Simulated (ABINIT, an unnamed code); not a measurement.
# A GW chain in ABINIT: BP (P6_3mc), part 3 of 3

Aim: the G0W0 gap of BP (P6_3mc) on LDA, step by step.

ABINIT 10.8.3.22 (patched build); LDA and many-body steps on it, plane waves. Known limits of the many-body steps: not at the basis limit; coarse k mesh.

So far. Step 3 (Bands along the symmetry lines): The gap is 0.925 eV, as in the run before at this level. Step 4 (Empty states on the mesh, 3×3×2 mesh, 123 bands): On this mesh the gap is 0.925 eV.

**5. Screening, 3×3×2 mesh, 113 bands, screening to 176.9 eV**

The RPA dielectric matrix is built and inverted for each q.

This step: RPA screening on LDA, plane waves, norm-conserving pseudopotentials.

The input, run.abi:

```
acell 3*1.0 Angstrom
rprim 
  3.188315636131 0.000000000018 0.000000000000
  -1.594157818081 2.761162336164 0.000000000000
  0.000000000000 0.000000000000 5.290073530000
ntypat 2
znucl 5 15
natom 4
typat 1 1 2 2
xred 
  0.666666666667 0.333333333333 0.500407340000
  0.333333333333 0.666666666667 0.000407340000
  0.666666666667 0.333333333333 0.874592660000
  0.333333333333 0.666666666667 0.374592660000
pp_dirpath "pseudos"
pseudos "B.upf, P.upf"
ecut 34
ngkpt 3 3 2
nshiftk 1
shiftk 0 0 0
kptopt 1
chksymbreak 0
istwfk *1
occopt 1
irdwfk 1
optdriver 3
nband 113
ecuteps 6.5
inclvkb 2
awtr 1
symchi 1
indata_prefix "in"
outdata_prefix "out"
tmpdata_prefix "tmp"
```

The run is started by

```
$ abinit run.abi > log
```

Numbers of over 12 decimals in the logs are rounded to 6 here.

What it wrote:

```text
.Version 10.8.3.22 of ABINIT. v10.8.2 released Aug 2026.

 Symmetries : space group P6_3 m c (#186); Bravais hP (primitive hexag.)
[... echo of the input left out ...]
== DATASET  1 ==================================================================
-   mpi_nproc: 1, omp_nthreads: -1 (-1 if OMP is not activated)

--- !DatasetInfo
iteration_state: {dtset: 1, }
dimensions: {natom: 4, nkpt: 6, mband: 113, nsppol: 1, nspinor: 1, nspden: 1, mpw: 2994, }
cutoff_energies: {ecut:  34.0, pawecutdg:  -1.0, }
electrons: {nelect:   1.60000000E+01, charge:   0.00000000E+00, occopt:   1.00000000E+00, tsmear:   1.00000000E-02, }

 SCREENING: Calculation of the susceptibility and dielectric matrices

 Based on a program developped by R.W. Godby, V. Olevano, G. Onida, and L. Reining.
 Incorporated in ABINIT by V. Olevano, G.-M. Rignanese, and M. Torrent.
.Using double precision arithmetic ; gwpc =  8

[... cell and pseudopotentials left out ...]
--------------------------------------------------------------------------------

 ==== K-mesh for the wavefunctions ====
 Number of points in the irreducible wedge :     6
[... list of points left out ...]
 Together with 12 symmetry operations and time-reversal symmetry
 yields    18 points in the full Brillouin Zone.

 ==== Q-mesh for the screening function ====
 Number of points in the irreducible wedge :     6
[... list of points left out ...]
 Together with 12 symmetry operations and time-reversal symmetry
 yields    18 points in the full Brillouin Zone.

 setmesh: FFT mesh size selected  =    20x   20x   40
          total number of points  =        16000

 vcoul_init : cutoff-mode = AUXILIARY_FUNCTION
 q-points for optical limit:   1
     1)      0.000010    0.000020    0.000030

- screening: taking advantage of time-reversal symmetry
- Maximum band index for partially occupied states nbvw = 8
- Remaining bands to be divided among processors   nbcw = 105
- Number of bands treated by each node ~105

 Number of electrons calculated from density =   16.0000; Expected =   16.0000
 average of density, n =  0.050911
 r_s =    1.6738
 omega_plasma =   21.7651 [eV]

 calculating chi0 at frequencies [eV] :
  1    0.000000E+00    0.000000E+00
  2    0.000000E+00    2.176506E+01

--------------------------------------------------------------------------------
  q-point number  1        q = ( 0.000000, 0.000000, 0.000000) [r.l.u.]
--------------------------------------------------------------------------------
[... chi0 elements left out ...]
 For q-point:  0.000010 0.000020 0.000030
  dielectric constant =  12.9360
  dielectric constant without local fields =  14.2875

  Average fulfillment of the sum rule on Im[epsilon] for q-point    1 :     85.11  [%]
[... wings left out ...]
  q-point number  2        q = ( 0.333333, 0.000000, 0.000000) [r.l.u.]
--------------------------------------------------------------------------------
[... chi0 elements left out ...]
  Average fulfillment of the sum rule on Im[epsilon] for q-point    2 :     87.77  [%]

 [... 4 further q-points ...]
```

This step gave:

- ε∞ with local fields, on this mesh, along the program's q direction: 12.94
- the same without local fields: 14.29
- plasma frequency: 21.77 eV
- plane waves in the screening matrix: 245

Local fields lower ε∞ by 9 %. On a Γ-centred mesh this coarse the value itself is usually too large, while a short band sum pulls it down.

**6. Self-energy, 3×3×2 mesh, 113 bands, screening to 176.9 eV**

The self-energy is evaluated for the states that the input lists, and the levels follow from it, in one-shot runs by the linearised quasiparticle equation.

This step: G0W0 on LDA, plane waves, norm-conserving pseudopotentials.

Edit run.abi of step 5 so:

```diff
@@ -25,8 +25,17 @@
 irdwfk 1
-optdriver 3
+optdriver 4
 nband 113
+gwcalctyp 0
+ecutsigx 34
+symsigma 1
+nkptgw 2
+kptgw 
+  0.0000000000 0.0000000000 0.0000000000
+  0.3333333333 0.3333333333 0.0000000000
+bdgw 
+  7 10
+  6 11
 ecuteps 6.5
-inclvkb 2
-awtr 1
-symchi 1
+irdscr 1
+ppmodel 1
 indata_prefix "in"
```

The run is started by

```
$ abinit run.abi > log
```

What it wrote:

```text
.Version 10.8.3.22 of ABINIT. v10.8.2 released Aug 2026.

 Symmetries : space group P6_3 m c (#186); Bravais hP (primitive hexag.)
[... echo of the input left out ...]
== DATASET  1 ==================================================================
-   mpi_nproc: 1, omp_nthreads: -1 (-1 if OMP is not activated)

--- !DatasetInfo
iteration_state: {dtset: 1, }
dimensions: {natom: 4, nkpt: 6, mband: 113, nsppol: 1, nspinor: 1, nspden: 1, mpw: 2994, }
cutoff_energies: {ecut:  34.0, pawecutdg:  -1.0, }
electrons: {nelect:   1.60000000E+01, charge:   0.00000000E+00, occopt:   1.00000000E+00, tsmear:   1.00000000E-02, }

 SIGMA: Calculation of the GW corrections

 Based on a program developped by R.W. Godby, V. Olevano, G. Onida, and L. Reining.
 Incorporated in ABINIT by V. Olevano, G.-M. Rignanese, and M. Torrent.
.Using double precision arithmetic ; gwpc =  8

[... cell and pseudopotentials left out ...]
--------------------------------------------------------------------------------

 ==== K-mesh for the wavefunctions ====
 Number of points in the irreducible wedge :     6
[... list of points left out ...]
 Together with 12 symmetry operations and time-reversal symmetry
 yields    18 points in the full Brillouin Zone.

 ==== Q-mesh for screening function ====
 Number of points in the irreducible wedge :     6
[... list of points left out ...]
 Together with 12 symmetry operations and time-reversal symmetry
 yields    18 points in the full Brillouin Zone.

 vcoul_init : cutoff-mode = AUXILIARY_FUNCTION
 q-points for optical limit:   1
     1)      0.000010    0.000020    0.000030
 setmesh: FFT mesh size selected  =    27x   27x   54
          total number of points  =        39366

 Number of electrons calculated from density =   16.0000; Expected =   16.0000
 average of density, n =  0.050911
 r_s =    1.6738
 omega_plasma =   21.7651 [eV]

 === KS Band Gaps ===
  >>>> For spin  1
   Minimum direct gap =   2.7295 [eV], located at k-point      :   0.0000  0.0000  0.0000
   Fundamental gap    =   0.9250 [eV], Top of valence bands at :   0.0000  0.0000  0.0000
                                       Bottom of conduction at :   0.3333  0.3333  0.0000
 SIGMA fundamental parameters:
 PLASMON POLE MODEL  1
 number of plane-waves for SigmaX                 2973
 number of plane-waves for SigmaC and W            245
 number of plane-waves for wavefunctions          2973
 number of bands                                   113
 number of independent spin polarizations            1
 number of spinorial components                      1
 number of k-points in IBZ                           6
 number of q-points in IBZ                           6
 number of symmetry operations                      12
 number of k-points in BZ                           18
 number of q-points in BZ                           18
 number of frequencies for dSigma/dE                 9
 frequency step for dSigma/dE [eV]                0.25
 number of omega for Sigma on real axis              0
 max omega for Sigma on real axis  [eV]           0.00
 zcut for avoiding poles [eV]                     0.10

 EPSILON^-1 parameters (SCR file):
 dimension of the eps^-1 matrix on file            245
 dimension of the eps^-1 matrix used               245
 number of plane-waves for wavefunctions          2973
 number of bands                                   113
 number of q-points in IBZ                           6
 number of frequencies                               2
 number of real frequencies                          1
 number of imag frequencies                          1

 matrix elements of self-energy operator (all in [eV])

 Perturbative Calculation

--- !SelfEnergy_ee
iteration_state: {dtset: 1, }
kpoint     : [   0.000,    0.000,    0.000, ]
spin       : 1
KS_gap     :    2.730
QP_gap     :    3.588
Delta_QP_KS:    0.858
data: !SigmaeeData |
     Band     E0 <VxcDFT>   SigX SigC(E0)      Z dSigC/dE  Sig(E)    E-E0       E
        7   7.603 -13.385 -15.355   1.499   0.793  -0.261 -13.758  -0.373   7.229
        8   7.603 -13.385 -15.355   1.499   0.793  -0.261 -13.758  -0.373   7.229
        9  10.332 -11.841  -6.800  -4.431   0.795  -0.257 -11.356   0.485  10.817
       10  10.332 -11.841  -6.800  -4.431   0.795  -0.257 -11.356   0.485  10.817

--- !SelfEnergy_ee
iteration_state: {dtset: 1, }
kpoint     : [   0.333,    0.333,    0.000, ]
spin       : 1
KS_gap     :    5.738
QP_gap     :    6.695
Delta_QP_KS:    0.956
data: !SigmaeeData |
     Band     E0 <VxcDFT>   SigX SigC(E0)      Z dSigC/dE  Sig(E)    E-E0       E
        6   2.580 -12.132 -15.354   2.645   0.777  -0.288 -12.580  -0.448   2.132
        7   2.580 -12.132 -15.354   2.645   0.777  -0.288 -12.580  -0.448   2.132
        8   2.790 -12.129 -15.324   2.530   0.789  -0.268 -12.653  -0.524   2.265
        9   8.528 -10.277  -5.701  -4.046   0.815  -0.226  -9.845   0.432   8.960
       10  14.875 -12.471  -5.829  -5.812   0.773  -0.294 -11.830   0.641  15.517
       11  14.875 -12.471  -5.829  -5.812   0.773  -0.294 -11.830   0.641  15.517

== END DATASET(S) ==============================================================
================================================================================

 -outvars: echo values of variables after computation  --------
           etotal      0.0000000000E+00
            nband         113
             nkpt           6
          spgroup         186
 [... the other variables as echoed above ...]

 Calculation completed.
```

This step gave:

* G0W0 gap on the points computed: 1.731 eV
* starting gap on the mesh: 0.9249 eV
* k of the valence top: 0, 0, 0
* k of the conduction bottom: 0.3333, 0.3333, 0
* Z at the valence top: 0.793
* Z at the conduction bottom: 0.815
* least direct G0W0 gap on the computed points: 3.588 eV

The gap on the mesh goes from 0.92 eV to 1.73 eV, a correction of +0.81 eV.

Limits: finite bands, cutoff and mesh; coarse k mesh. v1 is the top filled band, c1 the lowest empty one. Levels before and after the correction, in eV, zero at the valence-band top of each column:

|  | conduction bottom | valence top |
| --- | --- | --- |
| Kohn-Sham | 0.92 | 0.00 |
| G0W0 | 1.73 | 0.00 |

|  | level | energy (eV) |
| --- | --- | --- |
| Kohn-Sham | Γ v2-v1 | 0.000 |
| Kohn-Sham | Γ c1-c2 | 2.730 |
| Kohn-Sham | (0.333 0.333 0) v3-v2 | -5.023 |
| Kohn-Sham | (0.333 0.333 0) v1 | -4.813 |
| Kohn-Sham | (0.333 0.333 0) c1 | 0.925 |
| Kohn-Sham | (0.333 0.333 0) c2-c3 | 7.272 |
| G0W0 | Γ v2-v1 | 0.000 |
| G0W0 | Γ c1-c2 | 3.588 |
| G0W0 | (0.333 0.333 0) v3-v2 | -5.097 |
| G0W0 | (0.333 0.333 0) v1 | -4.964 |
| G0W0 | (0.333 0.333 0) c1 | 1.731 |
| G0W0 | (0.333 0.333 0) c2-c3 | 8.288 |

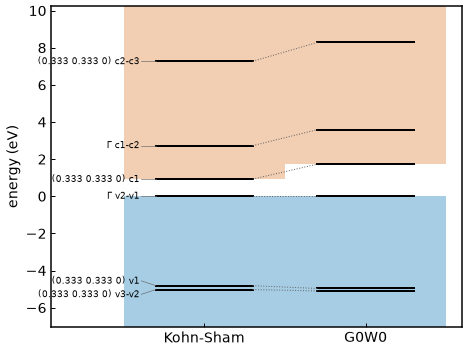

Levels before and after the correction. Shaded: valence and conduction bands.

**8. Summary of results**

| Quantity | Value |
| --- | --- |
| LDA gap | 0.92 eV, indirect |
| G0W0 gap on the mesh | 1.73 eV |
| GW settings | 3×3×2 mesh, 113 bands, screening to 176.9 eV, Godby-Needs plasmon pole |
| known limits | not at the basis limit; coarse k mesh |

**Reading.** G0W0 moves the gap on the mesh from 0.92 eV to 1.73 eV (+0.81 eV), with Z of 0.79 and 0.81 at the edges. Local fields lower the RPA ε∞ on this mesh from 14.29 to 12.94; a Γ-centred mesh this coarse tends to raise both, most where the direct gap is narrow, while a short band sum lowers them. Only 2 of the mesh's irreducible points were corrected, so a valley elsewhere could overtake. The dearest step here is «empty states on the mesh». Bands and cutoff are finite, so the gap is not at the basis limit. The miss can reach some tenths of an eV and take either sign; the mesh is an error of its own. In the G0W0 run levels were corrected at 2 k points alone, so a gap called «on the mesh» is the least over those, and an edge elsewhere would be missed. The 3×3×2 mesh is coarse for this cell, which bears on the long-range parts of exchange and screening.

[Paths, hosts, dates, memory and timing lines, banners, echoed tables and standing remarks are left out of the program output.]

[Logs are printed without paths, hosts, clocks, repeated set-up lines and the standing remarks that a program may print on its own settings, such as how far it seeks lower states.]

[Runs of the session that timed out or met a known fault of the program may be left out.]

[Hosts, paths, dates, database ids (printed as entryN), source tags and the programs' standing remarks are cut or masked in the printed files.]

[G0W0 gaps are taken among the corrected bands and points alone; a level outside them can change the order at an edge.]

[Where the unnamed code stands beside ABINIT at settings called matched, ABINIT's density can come from a denser mesh and the files from another edition; pairs whose starting gaps differed by over 0.03 eV were left out, so agreement reads better than it is.]
